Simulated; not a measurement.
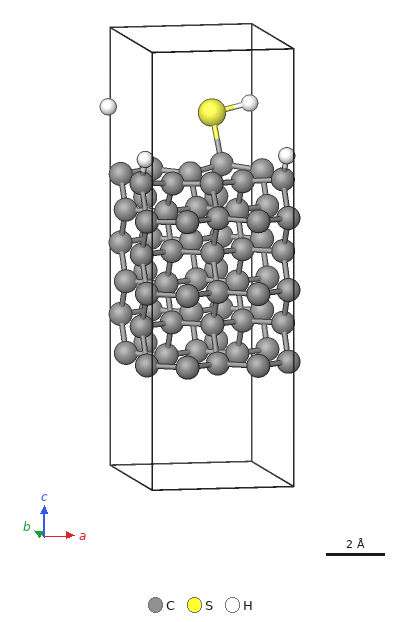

The input geometry (ball-and-stick view of the cell of the calculation, with the vacuum cut short, seen slightly off an axis).

Single-point calculation of C48H2S (part 1 of 2)

C48H2S (slab, 51 atoms in the cell), computed with DFT PBE+D3(BJ), scalar-relativistic, plane waves, PAW, no spin polarisation.

The structure derives from an entry of the Crystallography Open Database. It belongs to a series of runs on one base structure; here: the whole at its places in the relaxed adsorbed structure.

## The input
```yaml
crystal:
  lattice:
    - [5.0301999808, 0.0, 0.0]
    - [0.0, 7.1137770343, 0.0]
    - [0.0, 0.0, 25.264449976]
  atoms:
    - { symbol: C, position: [0.25, 0.5, 0.3166504716] }
    - { symbol: C, position: [0.25, 0.0, 0.3166504716] }
    - { symbol: C, position: [0.75, 0.5, 0.3166504716] }
    - { symbol: C, position: [0.75, 0.0, 0.3166504716] }
    - { symbol: C, position: [0.5, 0.625, 0.3166504716] }
    - { symbol: C, position: [0.5, 0.125, 0.3166504716] }
    - { symbol: C, position: [0.0, 0.625, 0.3166504716] }
    - { symbol: C, position: [0.0, 0.125, 0.3166504716] }
    - { symbol: C, position: [0.5, 0.75, 0.3664259465] }
    - { symbol: C, position: [0.5, 0.25, 0.3664259465] }
    - { symbol: C, position: [0.0, 0.75, 0.3664259465] }
    - { symbol: C, position: [0.0, 0.25, 0.3664259465] }
    - { symbol: C, position: [0.75, 0.875, 0.3664259465] }
    - { symbol: C, position: [0.75, 0.375, 0.3664259465] }
    - { symbol: C, position: [0.25, 0.875, 0.3664259465] }
    - { symbol: C, position: [0.25, 0.375, 0.3664259465] }
    - { symbol: C, position: [0.75, 0.0, 0.4162014214] }
    - { symbol: C, position: [0.75, 0.5, 0.4162014214] }
    - { symbol: C, position: [0.25, 0.0, 0.4162014214] }
    - { symbol: C, position: [0.25, 0.5, 0.4162014214] }
    - { symbol: C, position: [0.0, 0.125, 0.4162014214] }
    - { symbol: C, position: [0.0, 0.625, 0.4162014214] }
    - { symbol: C, position: [0.5, 0.125, 0.4162014214] }
    - { symbol: C, position: [0.5, 0.625, 0.4162014214] }
    - { symbol: C, position: [0.0002952824, 0.2492720916, 0.4659324373] }
    - { symbol: C, position: [6.40091e-05, 0.7514651387, 0.4654722704] }
    - { symbol: C, position: [0.5001659579, 0.2494822634, 0.4660935268] }
    - { symbol: C, position: [0.4994632022, 0.7515062758, 0.4655864075] }
    - { symbol: C, position: [0.2504760429, 0.3735937599, 0.4656248404] }
    - { symbol: C, position: [0.2498056895, 0.8754100857, 0.4662535855] }
    - { symbol: C, position: [0.7498529306, 0.3733506178, 0.4654233107] }
    - { symbol: C, position: [0.7498896622, 0.8755533331, 0.4663371469] }
    - { symbol: C, position: [0.248776648, 0.5037872412, 0.5159213036] }
    - { symbol: C, position: [0.249428063, 0.0041270314, 0.5184847507] }
    - { symbol: C, position: [0.7512763766, 0.5027795804, 0.5155339416] }
    - { symbol: C, position: [0.7509848051, 0.0015924842, 0.517234387] }
    - { symbol: C, position: [0.5011150549, 0.6214320485, 0.5156487779] }
    - { symbol: C, position: [0.5006290043, 0.119769973, 0.5186626689] }
    - { symbol: C, position: [-0.0019458075, 0.6229365655, 0.5155263771] }
    - { symbol: C, position: [-0.000123874, 0.1247350741, 0.5162169661] }
    - { symbol: C, position: [0.4947419731, 0.7593180554, 0.5586775302] }
    - { symbol: C, position: [0.5009549653, 0.2705709623, 0.5613843851] }
    - { symbol: C, position: [0.0017940487, 0.7547156395, 0.5605163193] }
    - { symbol: C, position: [0.0012382244, 0.260819585, 0.5650439817] }
    - { symbol: C, position: [0.7484865453, 0.8634265347, 0.5667058899] }
    - { symbol: C, position: [0.7488015266, 0.3685417093, 0.5599828767] }
    - { symbol: C, position: [0.2484034274, 0.8546839734, 0.5628221437] }
    - { symbol: C, position: [0.2537153541, 0.3663254323, 0.5594487389] }
    - { symbol: S, position: [0.7071203562, -0.0443109922, 0.6350756229] }
    - { symbol: H, position: [0.970707975, -0.052932629, 0.6471603942] }
    - { symbol: H, position: [1.0030744921, 0.1748088041, 0.6008484883] }
basis:
  ecutwfc: 420
kpoints:
  mp_grid: { grid: [3, 2, 1] }
hamiltonian:
  xc: pbe
  dispersion: d3bj
scf:
  occupations: { method: gaussian, width: 0.05 }
output:
  forces: true
  eigenvalues: true
  write_density: true
  volumetric_format: npy
efield:
  axis: 3
  dipole_correction: true
  ramp_width: 0.04
```

Run on 4 threads of Intel Xeon (Granite Rapids), 12 GiB of memory available, shared host.

Launch command:
```bash
dft run input.yaml --threads 4 --pin off --max-ram 10240MiB --backend cpu --events-out ev --progress --plain --runs-dir out
```

## The program's output
```
Engine: dft, x86_64-unknown-linux-gnu
Pseudopotentials: kind: paw
Pseudopotential: C, paw, valence charge 4, recommended cutoff 420 eV (normal), C.paw
Pseudopotential: S, paw, valence charge 6, recommended cutoff 420 eV (normal), S.paw
Pseudopotential: H, paw, valence charge 1, recommended cutoff 420 eV (normal), H.paw
Functional definition: PBE
  parameter kappa = 0.804
  parameter beta = 0.06672455060314922
  exchange = pbe_x(kappa = kappa, mu = beta*pi^2/3)
  correlation = pbe_c(beta = beta)
Crystal: 51 atoms, lattice volume = 904.056 Å³
Basis set: ecut = 420 eV, 17715 PW (Γ), exchange–correlation on 72×96×360 points (8 copies of the dense FFT grid, shifted against one another)
Bands: 151, of which v1, the nominal top of the filled ones, is band 100 counted from 1 (99 counted from 0)
Symmetry: 1 space group operations
Space group: P1 (ITA 1), of the structure as read, at distance tolerance 9.7e-5 Å
k-points: 4 of 6 (time reversal used)
Non-local potential: C, projectors of the file, l = 0: 2, l = 1: 2, l = 2: 1
Non-local potential: S, projectors of the file, l = 0: 2, l = 1: 2, l = 2: 2
Non-local potential: H, projectors of the file, l = 0: 2, l = 1: 1
PAW form: soft (Blöchl's): semilocal exchange-correlation on the pseudo side does not see the compensation charge
PAW one-centre angular grid: C, 110 points (default); XC on 64 Gauss nodes
PAW one-centre angular grid: S, 110 points (default); XC on 64 Gauss nodes
PAW one-centre angular grid: H, 110 points (default); XC on 64 Gauss nodes
Initial density: superposition of atomic densities (neutral atoms: chi_scale 0, normalization atom), corrected by the library's trained network
Initial wavefunctions: pseudopotential atomic-orbital guess
Functional: x = pbe(κ = 0.804, μ = 0.2195149727645171), c = pbe(β = 0.06672455060314922)
SCF iter   1: F=—  HF=-12955.959293 eV  |F-HF|=—  |Δ(HF+E_count)|=         —  Δρ=1.17e-2  dr2=1.04e1  ethr=1.77e-3  p=0.125 e·Å  D=2.50e-2 V/Å  ΔV_dip=-0.63 eV  dr2_dipole=2.77e0  V_vac-E_F(+/−)=4.47/5.11 eV  ⟨swp⟩=11.2  Hψ=4228  notcnv=0  defer=131
efield: sawtooth ramp at fractional position 0.9619 (placed from the atoms, in the widest stretch of the axis that holds none; the zero of the levels goes with the place), width 0.0400; the density the first Hamiltonian is built on has a dipole p = 0.125 e·Å; the dipole correction subtracts the counter field D = 2.50e-2 V/Å, which shifts the + side's vacuum level by -0.63 eV against the − side's; the planar-averaged density in the ramp window peaks in size at 4.8e-6 e/Å³
preconditioner: auto → LDOS  [metal: Δε(μ)=0.012 eV  Ē_g=15.063 eV  σ=0.050 eV  W_gap=0.13  n_scr=134 (ndim 8)  ℏωp=17.5 eV  f_vac=0.596  D(μ)=25.00/eV (n_scr^D=174)  β→1.0]
SCF iter   2: F=—  HF=-12955.519492 eV  |F-HF|=—  |Δ(HF+E_count)|=   4.40e-1  Δρ=7.09e-3  dr2=1.05e0  ethr=1.77e-3  p=0.209 e·Å  D=4.19e-2 V/Å  ΔV_dip=-1.06 eV  dr2_dipole=7.02e-2  V_vac-E_F(+/−)=4.58/5.64 eV  ⟨swp⟩=2.5  Hψ=841  notcnv=0  defer=176
SCF iter   3: F=—  HF=-12955.429753 eV  |F-HF|=—  |Δ(HF+E_count)|=   8.97e-2  Δρ=3.68e-3  dr2=4.68e-1  ethr=5.23e-4  p=0.224 e·Å  D=4.48e-2 V/Å  ΔV_dip=-1.13 eV  dr2_dipole=1.58e-4  V_vac-E_F(+/−)=4.61/5.74 eV  ⟨swp⟩=2.0  Hψ=696  notcnv=0  defer=176
SCF iter   4: F=—  HF=-12955.391122 eV  |F-HF|=—  |Δ(HF+E_count)|=   3.86e-2  Δρ=2.59e-3  dr2=2.57e-1  ethr=2.34e-4  p=0.239 e·Å  D=4.79e-2 V/Å  ΔV_dip=-1.21 eV  dr2_dipole=2.85e-2  V_vac-E_F(+/−)=4.66/5.87 eV  ⟨swp⟩=3.2  Hψ=756  notcnv=0  defer=174
SCF iter   5: F=—  HF=-12955.364042 eV  |F-HF|=—  |Δ(HF+E_count)|=   2.71e-2  Δρ=1.11e-3  dr2=2.56e-2  ethr=1.29e-4  p=0.258 e·Å  D=5.17e-2 V/Å  ΔV_dip=-1.31 eV  dr2_dipole=6.65e-4  V_vac-E_F(+/−)=4.69/5.99 eV  ⟨swp⟩=2.2  Hψ=683  notcnv=0  defer=174
SCF iter   6: F=—  HF=-12955.362434 eV  |F-HF|=—  |Δ(HF+E_count)|=   1.61e-3  Δρ=6.24e-4  dr2=7.55e-3  ethr=1.28e-5  p=0.260 e·Å  D=5.20e-2 V/Å  ΔV_dip=-1.31 eV  dr2_dipole=3.06e-4  V_vac-E_F(+/−)=4.69/6.01 eV  ⟨swp⟩=2.0  Hψ=910  notcnv=0  defer=174
SCF iter   7: F=—  HF=-12955.362460 eV  |F-HF|=—  |Δ(HF+E_count)|=   2.58e-5  Δρ=2.90e-4  dr2=1.27e-3  ethr=3.78e-6  p=0.260 e·Å  D=5.20e-2 V/Å  ΔV_dip=-1.31 eV  dr2_dipole=8.86e-6  V_vac-E_F(+/−)=4.69/6.00 eV  ⟨swp⟩=2.5  Hψ=844  notcnv=0  defer=174
SCF iter   8: F=—  HF=-12955.362390 eV  |F-HF|=—  |Δ(HF+E_count)|=   6.92e-5  Δρ=1.68e-4  dr2=5.55e-4  ethr=6.33e-7  p=0.259 e·Å  D=5.19e-2 V/Å  ΔV_dip=-1.31 eV  dr2_dipole=6.60e-5  V_vac-E_F(+/−)=4.69/6.00 eV  ⟨swp⟩=2.0  Hψ=735  notcnv=0  defer=174
SCF iter   9: F=—  HF=-12955.362396 eV  |F-HF|=—  |Δ(HF+E_count)|=   5.99e-6  Δρ=9.91e-5  dr2=1.72e-4  ethr=2.77e-7  p=0.259 e·Å  D=5.18e-2 V/Å  ΔV_dip=-1.31 eV  dr2_dipole=1.24e-5  V_vac-E_F(+/−)=4.69/6.00 eV  ⟨swp⟩=2.2  Hψ=705  notcnv=0  defer=174
SCF iter  10: F=—  HF=-12955.362395 eV  |F-HF|=—  |Δ(HF+E_count)|=   9.54e-7  Δρ=4.80e-5  dr2=3.80e-5  ethr=8.59e-8  p=0.259 e·Å  D=5.18e-2 V/Å  ΔV_dip=-1.31 eV  dr2_dipole=6.00e-8  V_vac-E_F(+/−)=4.69/6.00 eV  ⟨swp⟩=2.2  Hψ=828  notcnv=0  defer=174
SCF iter  11: F=—  HF=-12955.363184 eV  |F-HF|=—  |Δ(HF+E_count)|=   7.89e-4  Δρ=2.63e-5  dr2=1.02e-5  ethr=1.90e-8  p=0.259 e·Å  D=5.18e-2 V/Å  ΔV_dip=-1.31 eV  dr2_dipole=7.67e-8  V_vac-E_F(+/−)=4.69/6.00 eV  ⟨swp⟩=2.2  Hψ=822  notcnv=0  defer=174
SCF iter  12: F=—  HF=-12955.363187 eV  |F-HF|=—  |Δ(HF+E_count)|=   3.11e-6  Δρ=1.38e-5  dr2=2.82e-6  ethr=5.08e-9  p=0.259 e·Å  D=5.18e-2 V/Å  ΔV_dip=-1.31 eV  dr2_dipole=6.28e-8  V_vac-E_F(+/−)=4.69/6.00 eV  ⟨swp⟩=2.8  Hψ=792  notcnv=0  defer=174
SCF iter  13: F=—  HF=-12955.363188 eV  |F-HF|=—  |Δ(HF+E_count)|=   1.00e-6  Δρ=7.88e-6  dr2=8.97e-7  ethr=1.41e-9  p=0.259 e·Å  D=5.18e-2 V/Å  ΔV_dip=-1.31 eV  dr2_dipole=5.91e-9  V_vac-E_F(+/−)=4.69/6.00 eV  ⟨swp⟩=2.5  Hψ=839  notcnv=0  defer=174
SCF iter  14: F=—  HF=-12955.363189 eV  |F-HF|=—  |Δ(HF+E_count)|=   4.79e-7  Δρ=4.97e-6  dr2=3.44e-7  ethr=4.49e-10  p=0.259 e·Å  D=5.18e-2 V/Å  ΔV_dip=-1.31 eV  dr2_dipole=4.61e-10  V_vac-E_F(+/−)=4.69/6.00 eV  ⟨swp⟩=2.5  Hψ=754  notcnv=0  defer=174
SCF iter  15: F=—  HF=-12955.363189 eV  |F-HF|=—  |Δ(HF+E_count)|=   2.85e-7  Δρ=2.84e-6  dr2=1.12e-7  ethr=1.72e-10  p=0.259 e·Å  D=5.18e-2 V/Å  ΔV_dip=-1.31 eV  dr2_dipole=1.44e-9  V_vac-E_F(+/−)=4.69/6.00 eV  ⟨swp⟩=2.0  Hψ=719  notcnv=0  defer=174
SCF iter  16: F=-12955.363189 eV  HF=-12955.363189 eV  |F-HF|=4.82e-8  |Δ(HF+E_count)|=   2.15e-7  Δρ=1.24e-6  dr2=3.53e-8  ethr=5.00e-11  p=0.259 e·Å  D=5.18e-2 V/Å  ΔV_dip=-1.31 eV  dr2_dipole=3.49e-9  V_vac-E_F(+/−)=4.69/6.00 eV  ⟨swp⟩=27.5  Hψ=5207  notcnv=0
SCF 1 converged in 16 iterations: F = -12955.363189 eV  dr2 = 3.53e-8
  greatest PAW one-centre occupation: 0.865 electrons in one spin orbital (limit 2), on the S atom at site 48 (counted from 0), in its partial waves of l = 0
```

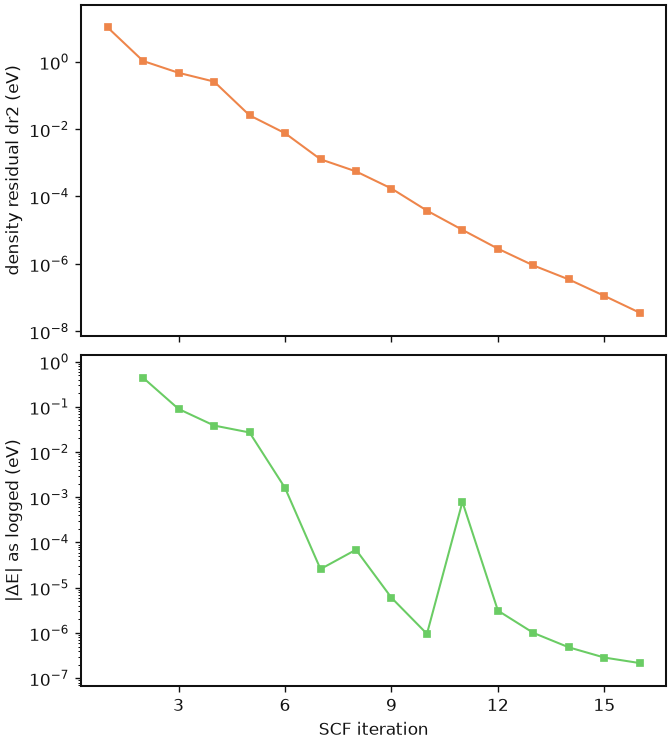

Convergence of the self-consistent field: density residual dr2 and size of the energy change against the SCF iteration. The residual falls at every step.

```
SCF converged after 16 iterations
Free energy (F): -12955.363189 eV
Harris-Foulkes:  -12955.363189 eV  (|F-HF|=4.82e-8)
Internal energy: -12955.330168 eV  (E = F + TS)
E sigma→0 (E₀):  -12955.346679 eV
Entropy (-TS):   -0.033022 eV (-0.647 meV/atom)
Fermi energy:    0.720490 eV
Dipole field:    D = 0.051850 V/Å  (p = 0.259050 e·Å, saw-weighted, corrected)
Work function:   Φ+ = 4.6860 eV   Φ− = 5.9960 eV
Levels:          The Fermi level and band energies are counted from a zero that moves with the ramp; work functions are not
--- Per-component energies (eV) ---
  E_band       = -1659.892106
  E_kinetic    = 4509.052012
  E_local      = -202077.437833  (includes V_loc(G=0)·N_el)
  E_nonlocal   = 1317.704485
  E_hartree    = 98942.202341
  E_xc         = -2429.886487
  E_vxc        = -2981.337134  (∫ρ·V_xc dr)
  E_paw        = -5360.216606  (= ΣΔE_a)
  E_vpaw       = -321.128251  (= ΣTr[D̂ρ^β])
  E_aug_tail   = -0.002174  (compensation charges beyond the density's cutoff)
  E_efield     = 0.006716  (sawtooth field / dipole correction)
  E_vefield    = 8.826356  (∫n·V_field dr)
  E_ewald      = 92151.136327
  E_disp       = -7.888949  (pairwise vdW)
  E_smearing   = -0.033022  (= −TS)
  E_closure    = 0.000000  (closes the sum)
  Σ components = -12955.363189   (vs F -12955.363189, Δ=0.00e0)
--- Forces (eV/Å), atoms counted from 1 ---
  atom   1  C      0.08684919     4.55053760     1.05414610
  atom   2  C     -0.03254597     4.70964701     1.03240591
  atom   3  C      0.04296955     4.44353663     1.08054539
  atom   4  C     -0.05094618     4.61379026     0.92437030
  atom   5  C     -0.08353057    -4.51893238     1.00807303
  atom   6  C      0.02340260    -4.67827556     1.04025494
  atom   7  C     -0.04173820    -4.48012912     1.08990655
  atom   8  C      0.05666971    -4.64053321     0.91931619
  atom   9  C      0.01881344     1.05122017    -1.12200607
  atom  10  C     -0.01665022     0.91991113    -1.10423058
  atom  11  C     -0.02326566     0.96560935    -1.23391156
  atom  12  C      0.03871548     0.87217050    -0.94382301
  atom  13  C     -0.04718934    -0.88098673    -0.92734383
  atom  14  C      0.03775319    -0.96580009    -1.24277004
  atom  15  C      0.02498771    -0.93596341    -1.05644405
  atom  16  C     -0.03321457    -1.06371119    -1.13505588
  atom  17  C     -0.01229536     0.48884319     0.22660502
  atom  18  C     -0.01780927     0.36008445    -0.00841919
  atom  19  C      0.01170532     0.54866548     0.26852591
  atom  20  C      0.04744712     0.39355779    -0.02565185
  atom  21  C      0.03136187    -0.48514605    -0.04666211
  atom  22  C     -0.00512248    -0.33984978    -0.00485318
  atom  23  C     -0.03053894    -0.58198634     0.27086311
  atom  24  C     -0.02662498    -0.35564938    -0.06447759
  atom  25  C      0.00079535    -0.00070808     0.00414182
  atom  26  C      0.00079197     0.00362619    -0.00167840
  atom  27  C     -0.00178116    -0.00057301     0.00385119
  atom  28  C     -0.00044974     0.00272014    -0.00026007
  atom  29  C     -0.00006413     0.00289214    -0.00100728
  atom  30  C     -0.00299223     0.00065197    -0.00170584
  atom  31  C     -0.00029805     0.00342468    -0.00077904
  atom  32  C      0.00285478     0.00009407    -0.00108533
  atom  33  C      0.00012597    -0.00375614    -0.00267125
  atom  34  C     -0.00180152    -0.00341473    -0.00007293
  atom  35  C     -0.00213254     0.00210222    -0.00131257
  atom  36  C      0.00606952    -0.00348080    -0.00170083
  atom  37  C      0.00158039     0.00090822    -0.00106719
  atom  38  C     -0.00152665    -0.00446309    -0.00108346
  atom  39  C     -0.00170934    -0.00111150     0.00221328
  atom  40  C     -0.00135861    -0.00658951    -0.00391510
  atom  41  C      0.00171188    -0.00138708    -0.00696823
  atom  42  C     -0.00092605     0.00332095     0.00315111
  atom  43  C     -0.00404137     0.00424924    -0.00667381
  atom  44  C      0.00820131     0.00009032     0.00618455
  atom  45  C     -0.00255360     0.00211360     0.00207424
  atom  46  C     -0.00104614    -0.00095718     0.00444194
  atom  47  C      0.00047637     0.00827737     0.00740837
  atom  48  C     -0.00054761    -0.00105986     0.00377368
  atom  49  S      0.01044714    -0.00313913    -0.00512240
```

The PBE+D3(BJ) single point behind this (51 atoms in its input) needed 29 s of wall time on 4 threads of Intel Xeon 6975P-C (Granite Rapids). The machine was shared, so the time is rough. The program was a development build.
